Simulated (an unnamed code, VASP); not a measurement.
# Cross-check of In2S2O between VASP and the unnamed code

One calculation is typed for both programs; each brings its own data sets and cutoff. How far apart do they land? The cell is invented: As first built, before any earlier steps moved the atoms: it takes the In2S3 structure with some of its atoms replaced by other elements, volume scaled by an estimate. It may not be a known or stable phase. The cell is taken from a series of runs on this material, whose earlier steps may have relaxed or scaled it; both programs get it as it stands.

Program: the unnamed code. Level of theory: plane waves, with VASP 6.6.1 beside it; single point at PBE. Results are calculated unless marked as measured.

**1. The starting structure**

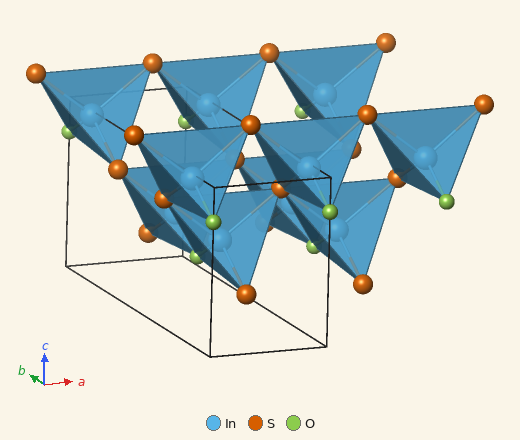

Start, viewed slightly off an axis; indium blue, sulfur orange, oxygen green. 2×1×1 cells are drawn. This picture shows the conventional cell, with its axes. Some periodic images of atoms are drawn too.

**2. The unnamed code: single point, PBE**

The unnamed code runs on its default PAW (the set named soft_2) files.

A single point gives forces, pressure and levels at one fixed geometry, so differences don't come from the geometry; what else differs is listed under the comparison.

File input.yaml:

```yaml
crystal:
  lattice:
    - [-2.0098546725, 5.7915617127, 2.7787780445]
    - [2.0098546725, -5.7915617127, 2.7787780445]
    - [2.0098546725, 5.7915617127, -2.7787780445]
  atoms:
    - { symbol: In, position: [0.8217842011, 0.9733416667, 0.8484425344] }
    - { symbol: In, position: [0.1248991323, 0.9733416667, 0.1515574656] }
    - { symbol: S, position: [0.0935413069, 0.7535569008, 0.3399844061] }
    - { symbol: S, position: [0.4135725048, 0.7535569008, 0.6600155939] }
    - { symbol: O, position: [0.7962038449, 0.7962038449, 0.0] }
hamiltonian:
  xc: pbe
  pseudopotentials: { kind: paw }
kpoints:
  mp_grid: { grid: [7, 7, 7] }
scf:
  occupations: { method: fermi_dirac, width: 0.05 }
  n_extra_bands: 5
output:
  forces: true
  stress: true
  eigenvalues: true
```

Started as:

```sh
$ dft run input.yaml --threads 2 --pin off --max-ram 4608MiB --backend cpu --events-out ev --progress --plain --runs-dir out
```

Numbers of over 12 decimals in the logs are rounded to 6 here.

Output:

```text
basis.fft_grid_basis auto: the FFT boxes are laid along the combinations [[1, 1, 0], [0, 1, 1], [0, 0, 1]] of the cell's own vectors, 5.558, 4.020 and 6.731 Å long. The dense box has 40×27×45 points. Along the cell's own vectors, as sized, it would have 45×45×45, 1.88 times as many. Of the 4 symmetry operations that the crystal satisfies within crystal.symmetry.tolerance (time reversal apart; of a slab, those that ke [...]
scf.n_extra_bands = 5 over 22 filled bands (N_el = 44.0): the run solves 27 bands
Engine: dft, aarch64-unknown-linux-gnu
Pseudopotentials: kind: paw
Pseudopotential: In, paw, valence charge 13, recommended cutoff 420 eV (normal), In.paw
Pseudopotential: S, paw, valence charge 6, recommended cutoff 420 eV (normal), S.paw
Pseudopotential: O, paw, valence charge 6, recommended cutoff 420 eV (normal), O.paw
Functional definition: PBE
  parameter kappa = 0.804
  parameter beta = 0.066725
  exchange = pbe_x(kappa = kappa, mu = beta*pi^2/3)
  correlation = pbe_c(beta = beta)
Crystal: 5 atoms, lattice volume = 129.382 Å³
Basis set: ecut = 420 eV, 2549 PW (Γ), FFT grids on a1+a2, a2+a3, a3, exchange–correlation on 80×54×90 points (8 copies of the dense FFT grid, shifted against one another)
Bands: 27, of which v1, the nominal top of the filled ones, is band 22 counted from 1 (21 counted from 0)
Symmetry: 4 space group operations
Space group: Imm2 (ITA 44), of the structure as read, at distance tolerance 5.1e-5 Å
k-points: 64 of 343 (time reversal used)
Non-local potential: In, projectors of the file, l = 0: 2, l = 1: 2, l = 2: 2, l = 3: 2
Non-local potential: S, projectors of the file, l = 0: 2, l = 1: 2, l = 2: 2
Non-local potential: O, projectors of the file, l = 0: 2, l = 1: 2, l = 2: 1
PAW form: soft (Blöchl's): semilocal exchange-correlation on the pseudo side does not see the compensation charge
PAW one-centre angular grid: In, 590 points (default); XC on 64 Gauss nodes
PAW one-centre angular grid: S, 110 points (default); XC on 64 Gauss nodes
PAW one-centre angular grid: O, 110 points (default); XC on 64 Gauss nodes
Initial density: superposition of atomic densities (neutral atoms: chi_scale 0, normalization atom), corrected by the library's trained network
Initial wavefunctions: pseudopotential atomic-orbital guess
Functional: x = pbe(κ = 0.804, μ = 0.219515), c = pbe(β = 0.066725)
SCF iter   1: F=—  HF=-13568.462443 eV  |F-HF|=—  |Δ(HF+E_count)|=         —  Δρ=1.54e-3  dr2=3.95e-3  ethr=1.77e-3  ⟨swp⟩=6.4  Hψ=7992  notcnv=0
preconditioner: auto → Resta (q_TF=auto, 2.279 Å⁻¹)  ε∞=3.6  [insulator: Δε(μ)=1.590 eV  Ē_g=13.380 eV  σ=0.050 eV  W_gap=1.00  n_scr=34 (ndim 8)  ℏωp=21.7 eV  f_vac=0.134  D(μ)=0.00/eV (n_scr^D=0)  ε∞_Penn≈3.6]
SCF iter   2: F=—  HF=-13568.463133 eV  |F-HF|=—  |Δ(HF+E_count)|=   6.90e-4  Δρ=7.85e-4  dr2=9.26e-4  ethr=8.97e-6  ⟨swp⟩=2.0  Hψ=3690  notcnv=0
SCF iter   3: F=—  HF=-13568.463227 eV  |F-HF|=—  |Δ(HF+E_count)|=   9.32e-5  Δρ=4.86e-4  dr2=2.85e-4  ethr=2.10e-6  ⟨swp⟩=2.0  Hψ=3078  notcnv=0
SCF iter   4: F=—  HF=-13568.463318 eV  |F-HF|=—  |Δ(HF+E_count)|=   9.09e-5  Δρ=1.28e-4  dr2=2.18e-5  ethr=6.47e-7  ⟨swp⟩=2.0  Hψ=2172  notcnv=0
SCF iter   5: F=—  HF=-13568.463370 eV  |F-HF|=—  |Δ(HF+E_count)|=   5.22e-5  Δρ=3.38e-5  dr2=2.28e-6  ethr=4.95e-8  ⟨swp⟩=2.0  Hψ=2230  notcnv=0
SCF iter   6: F=—  HF=-13568.463374 eV  |F-HF|=—  |Δ(HF+E_count)|=   3.80e-6  Δρ=1.17e-5  dr2=2.43e-7  ethr=5.18e-9  ⟨swp⟩=2.0  Hψ=2230  notcnv=0
SCF iter   7: F=-13568.463374 eV  HF=-13568.463374 eV  |F-HF|=1.79e-8  |Δ(HF+E_count)|=   5.13e-7  Δρ=2.56e-6  dr2=1.20e-8  ethr=2.27e-10  ⟨swp⟩=8.2  Hψ=7522  notcnv=0
SCF 1 converged in 7 iterations: F = -13568.463374 eV  dr2 = 1.20e-8
  greatest PAW one-centre occupation: 0.985 electrons in one spin orbital (limit 2), on the In atom at site 1 (counted from 0), in its partial waves of l = 2
SCF converged after 7 iterations
Free energy (F): -13568.463374 eV
Harris-Foulkes:  -13568.463374 eV  (|F-HF|=1.79e-8)
Internal energy: -13568.463374 eV  (E = F + TS)
E sigma→0 (E₀):  -13568.463374 eV
Fermi energy:    4.475690 eV
--- Per-component energies (eV) ---
  E_band       = -216.880779
  E_kinetic    = 871.321208
  E_local      = -3857.101853  (includes V_loc(G=0)·N_el)
  E_nonlocal   = 843.328832
  E_hartree    = 1524.336339
  E_xc         = -694.776003
  E_vxc        = -462.721547  (∫ρ·V_xc dr)
  E_paw        = -9673.803601  (= ΣΔE_a)
  E_vpaw       = -660.382636  (= ΣTr[D̂ρ^β])
  E_aug_tail   = 0.002439  (compensation charges beyond the density's cutoff)
  E_ewald      = -2581.770735
  E_smearing   = -0.000000  (= −TS)
  E_closure    = 0.000000  (closes the sum)
  Σ components = -13568.463374   (vs F -13568.463374, Δ=0.00e0)
--- Forces (eV/Å), atoms counted from 1 ---
  atom   1  In    -0.00000000     0.04009944    -0.02574949
  atom   2  In     0.00000000    -0.04009944    -0.02574949
  atom   3  S     -0.00000000     0.02428610    -0.01692609
  atom   4  S      0.00000000    -0.02428610    -0.01692609
  atom   5  O      0.00000000    -0.00000000     0.08532864
  max |Σ_I F_I| component: 2.25e-5 eV/Å
--- Stress (GPa, compression-positive) ---
        0.173041       0.000000       0.000000
        0.000000      -0.086000      -0.000000
        0.000000      -0.000000       0.004480
  P = ⅓ Tr σ = 0.0305 GPa (0.305 kbar)
--- Band table (eV; the first three rows and the last of 64) ---
  k-point 0: bands = [... 18 lower, 2.6005, 3.3912, 3.5406, 3.5892, 5.1698, 7.5553, 8.8108, 9.0740, ... 1 higher]
  k-point 1: bands = [... 18 lower, 2.4125, 3.2319, 3.3598, 3.4983, 5.7644, 8.1078, 8.8425, 9.2509, ... 1 higher]
  k-point 2: bands = [... 18 lower, 2.4032, 2.8842, 3.1229, 3.3313, 6.6355, 8.2490, 8.4940, 8.8819, ... 1 higher]
  k-point 63: bands = [... 18 lower, 2.5063, 2.7072, 3.0386, 3.4803, 6.9369, 7.0820, 8.0870, 8.9992, ... 1 higher]
```

It took 10 s on 2 threads of Arm Neoverse V2, shared host; peak memory 0.45 GiB.

The run ends at a pressure of 0.03 GPa, with forces up to 0.085 eV/Å.

**3. VASP: single point, PBE**

The same cell, functional, mesh and smearing now go to VASP, with its own data sets and cutoff.

Lines of VASP's logs that name or quote its potential files are left out.

File INCAR:

```
SYSTEM = In2S2O
PREC = Accurate
ENCUT = 670
EDIFF = 1E-06
NELM = 100
ISMEAR = -1
SIGMA = 0.05
LREAL = .FALSE.
ALGO = Normal
GGA = PE
NBANDS = 28
LORBIT = 11
LWAVE = .FALSE.
LCHARG = .FALSE.
KPAR = 2
ISIF = 2
```

File POSCAR:

```
In2S2O
1.0
   -2.0098546725      5.7915617127      2.7787780445
    2.0098546725     -5.7915617127      2.7787780445
    2.0098546725      5.7915617127     -2.7787780445
In S O
2 2 1
Direct
    0.8217842011      0.9733416667      0.8484425344
    0.1248991323      0.9733416667      0.1515574656
    0.0935413069      0.7535569008      0.3399844061
    0.4135725048      0.7535569008      0.6600155939
    0.7962038449      0.7962038449      0.0000000000
```

File KPOINTS:

```
Automatic mesh
0
Gamma
7 7 7
0 0 0
```

The projector-augmented-wave data sets are In_d_GW, S_GW and O_GW (PBE family, release 64).

Started as:

```sh
$ mpirun -np 2 vasp_std
```

Output:

```text
[banner, memory and clock lines left out]
running    2 mpi-ranks, on    1 nodes
 distrk:  each k-point on    1 cores,    2 groups
 distr:  one band on    1 cores,    1 groups

 POSCAR found type information on POSCAR InS O
 POSCAR found :  3 types and       5 ions
 LDA part: xc-table for (Slater+PW92), standard interpolation
 POSCAR, INCAR and KPOINTS ok, starting setup
 FFT: planning ... GRIDC
 FFT: planning ... GRID_SOFT
 FFT: planning ... GRID
 WAVECAR not read
 entering main loop
       N       E                     dE             d eps       ncg     rms          rms(c)
DAV:   1     0.550785681280E+03    0.55079E+03   -0.20048E+04  4844   0.687E+03
DAV:   2     0.108831561560E+03   -0.44195E+03   -0.42750E+03  6868   0.130E+03
DAV:   3    -0.838270555448E+01   -0.11721E+03   -0.11282E+03  7004   0.547E+02
DAV:   4    -0.243549242238E+02   -0.15972E+02   -0.15706E+02  7168   0.153E+02
DAV:   5    -0.254304184125E+02   -0.10755E+01   -0.10667E+01  7152   0.400E+01    0.155E+01
DAV:   6    -0.220583832752E+02    0.33720E+01   -0.13925E+01  7168   0.156E+02    0.672E+00
DAV:   7    -0.220754692861E+02   -0.17086E-01   -0.35366E+00  6744   0.277E+01    0.662E+00
DAV:   8    -0.220557248140E+02    0.19744E-01   -0.41678E-01  6776   0.110E+01    0.373E+00
DAV:   9    -0.220532365646E+02    0.24882E-02   -0.16890E-01  7120   0.905E+00    0.102E+00
DAV:  10    -0.220507345545E+02    0.25020E-02   -0.60194E-02  7136   0.588E+00    0.167E-01
DAV:  11    -0.220509504827E+02   -0.21593E-03   -0.58334E-03  7168   0.212E+00    0.147E-01
DAV:  12    -0.220511096799E+02   -0.15920E-03   -0.73362E-04  7000   0.456E-01    0.535E-02
DAV:  13    -0.220511434516E+02   -0.33772E-04   -0.21991E-04  7104   0.445E-01    0.248E-02
DAV:  14    -0.220511453947E+02   -0.19432E-05   -0.43894E-05  6520   0.114E-01    0.142E-02
DAV:  15    -0.220511475338E+02   -0.21390E-05   -0.99489E-06  5400   0.620E-02    0.674E-03
DAV:  16    -0.220511470375E+02    0.49629E-06   -0.23290E-06  3488   0.717E-02
   1 F= -.22051147E+02 E0= -.22051147E+02  d E =-.112671E-07
```

Hardware: 2 MPI ranks of Intel Xeon 6975P-C (Granite Rapids), shared host.

OUTCAR, selected parts (step 3):

```text
ion  position               nearest neighbor table
   1  0.822  0.973  0.848-   5 2.01   4 2.50   3 2.54   3 2.54
   2  0.125  0.973  0.152-   5 2.01   3 2.50   4 2.54   4 2.54
   3  0.094  0.754  0.340-   2 2.50   1 2.54   1 2.54
   4  0.414  0.754  0.660-   1 2.50   2 2.54   2 2.54
   5  0.796  0.796  0.000-   2 2.01   1 2.01

  LATTYP: Found a body centered orthorhombic cell.
 ALAT       =     4.0197093450
 B/A-ratio  =     1.3825766024
 C/A-ratio  =     2.8815823313

 Subroutine GETGRP returns: Found  4 space group operations
 (whereof  4 operations were pure point group operations)

The static configuration has the point symmetry C_2v.

 Found     64 irreducible k-points:

   k-points           NKPTS =     64   k-points in BZ     NKDIM =     64   number of bands    NBANDS=     28

   dimension x,y,z NGX =    60 NGY =   60 NGZ =   60
   dimension x,y,z NGXF=   120 NGYF=  120 NGZF=  120

   ENCUT  =  670.0 eV  49.24 Ry    7.02 a.u.  14.21 14.21 14.21*2*pi/ulx,y,z

   NELECT =      44.0000    total number of electrons

 k-points in reciprocal lattice and weights: Automatic mesh
   0.00000000  0.00000000  0.00000000       0.003
   0.14285714  0.00000000 -0.00000000       0.012
   0.28571429  0.00000000  0.00000000       0.012
   0.42857143  0.00000000 -0.00000000       0.012
   0.00000000  0.14285714 -0.00000000       0.012
   0.14285714  0.14285714 -0.00000000       0.023
   0.28571429  0.14285714  0.00000000       0.023
   0.42857143  0.14285714 -0.00000000       0.023
  -0.42857143  0.14285714  0.00000000       0.023
[...]
0.42857143 -0.42857143  0.42857143       0.006
  -0.42857143 -0.42857143  0.42857143       0.006

 average (electrostatic) potential at core
       1 -76.2022       2 -76.2022       3 -92.5048       4 -92.5048       5 -72.1381

 E-fermi :   1.9567

 k-point     1 :       0.0000    0.0000    0.0000
  band No.  band energies     occupation
    ...
     18      -0.4707      2.00000
     19       0.0822      2.00000
     20       0.8683      2.00000
     21       1.0240      2.00000
     22       1.0778      2.00000
     23       2.6420      0.00000
     24       5.0293      0.00000
     25       6.2859      0.00000
     26       6.5525      0.00000
     27       7.6929      0.00000
    ...

 k-point     2 :       0.1429    0.0000   -0.0000
  band No.  band energies     occupation
    ...
     18      -0.4502      2.00000
     19       0.0838      2.00000
     20       0.6706      2.00000
     21       0.9075      2.00000
     22       1.0559      2.00000
     23       2.9762      0.00000
     24       4.9704      0.00000
     25       6.1828      0.00000
     26       6.5476      0.00000
     27       7.7316      0.00000
    ...

 k-point     3 :       0.2857    0.0000    0.0000
  band No.  band energies     occupation
    ...
     18      -0.3339      2.00000
     19       0.0624      2.00000
     20       0.2931      2.00000
     21       0.8077      2.00000
     22       1.0183      2.00000
     23       3.5562      0.00000
     24       4.7489      0.00000
     25       5.9540      0.00000
     26       6.5854      0.00000
     27       7.7842      0.00000
    ...

  Total        0.0753934     -0.1146027     -0.0621771      0.0000000      0.0000000      0.0000000
  in kB        0.9336190     -1.4191592     -0.7699581      0.0000000      0.0000000      0.0000000
  external PRESSURE =      -0.4184994 kB  Pullay stress =       0.0000000 kB

  energy-cutoff  :      670.00
  volume of cell :      129.38
      direct lattice vectors                 reciprocal lattice vectors
    -2.009854672  5.791561713  2.778778045     0.000000000  0.086332500  0.179935206
     2.009854672 -5.791561713  2.778778045     0.248774206  0.000000000  0.179935206
     2.009854672  5.791561713 -2.778778045     0.248774206  0.086332500  0.000000000

 POSITION                                       TOTAL-FORCE (eV/Angst)
 -----------------------------------------------------------------------------------
      2.00985      4.03605      2.63062        -0.000000      0.034090     -0.025721
      2.00985     -4.03605      2.63062        -0.000000     -0.034090     -0.025721
      2.00985     -1.85348      1.40916         0.000000      0.022120     -0.019990
      2.00985      1.85348      1.40916         0.000000     -0.022120     -0.019990
      0.00000      0.00000      4.42495        -0.000000      0.000000      0.091421
 -----------------------------------------------------------------------------------
    total drift:                                0.000009     -0.000027     -0.000274

  FREE ENERGIE OF THE ION-ELECTRON SYSTEM (eV)
  ---------------------------------------------------
  free  energy   TOTEN  =       -22.0511470375 eV

  energy  without entropy=      -22.0511470262  energy(sigma->0) =      -22.05114703

 total charge
# of ion       s       p       d       f       tot
--------------------------------------------------
    1        0.706   0.606   9.993   0.044  11.350
    2        0.706   0.606   9.993   0.044  11.350
    3        1.334   2.331   0.020   0.000   3.685
    4        1.334   2.331   0.020   0.000   3.685
    5        1.548   3.332   0.000   0.000   4.880
--------------------------------------------------
tot          5.627   9.205  20.027   0.089  34.948

[... 3 further parts left out ...]
```

The run ends at a pressure of -0.04 GPa, with forces up to 0.091 eV/Å.

**4. Side by side**

Known differences besides the PAW data sets themselves: the cutoff is 420 eV in the unnamed code and 670 eV in VASP; VASP leaves aspherical gradient terms in its spheres out (LASPH is not set), the unnamed code keeps them. Total energies have different zeros and are not compared.

Compared:

```csv
quantity,unnamed code,VASP,difference
pressure (GPa),0.03,-0.04,+0.07
gap on the k mesh (eV),1.579,1.561,+0.018
```

Forces (eV/Å; atoms numbered as in POSCAR):

```csv
atom,"unnamed code x, y, z","VASP x, y, z"
In1,"0.000, 0.040, -0.026","0.000, 0.034, -0.026"
In2,"0.000, -0.040, -0.026","0.000, -0.034, -0.026"
S3,"0.000, 0.024, -0.017","0.000, 0.022, -0.020"
S4,"0.000, -0.024, -0.017","0.000, -0.022, -0.020"
O5,"0.000, 0.000, 0.085","0.000, 0.000, 0.091"
```

The forces differ by 3.0 meV/Å r.m.s., which is 10.0 % of the r.m.s. force of 0.03 eV/Å (both taken over all components). The unnamed code's pressure holds a Pulay correction of 0.13 GPa; VASP's holds none.

**5. Looking for the cause**

How far does this hang on the set-up? Further runs change one program's set-up at a time, as the table lists.

```csv
run,r.m.s. force difference (meV/Å)
as above,3.0
"VASP with the data sets In_d, S_h and O_h and a cutoff of 1230 eV",24
```

**6. Outcome**

* r.m.s. force difference (single point, PBE): 3.0 meV/Å

What this shows: The r.m.s. force difference is 3.0 meV/Å (single point, PBE), within the 12 meV/Å picked in this series as the mark of a large difference. For single point, PBE: no further run halves the r.m.s. force difference (one raises it to 24 meV/Å). Differences of this kind measure data sets and numerical settings, not the functional's error against experiment.

[Lines on the potential files, build, host, timing and source positions are cut from VASP's logs without a mark.]

[Logs are printed without paths, hosts, clocks, repeated set-up lines and the standing remarks that a program may print on its own settings, such as how far it seeks lower states.]

[Hosts, paths, dates, database ids (printed as entryN), source tags and the programs' standing remarks are cut or masked in the printed files.]
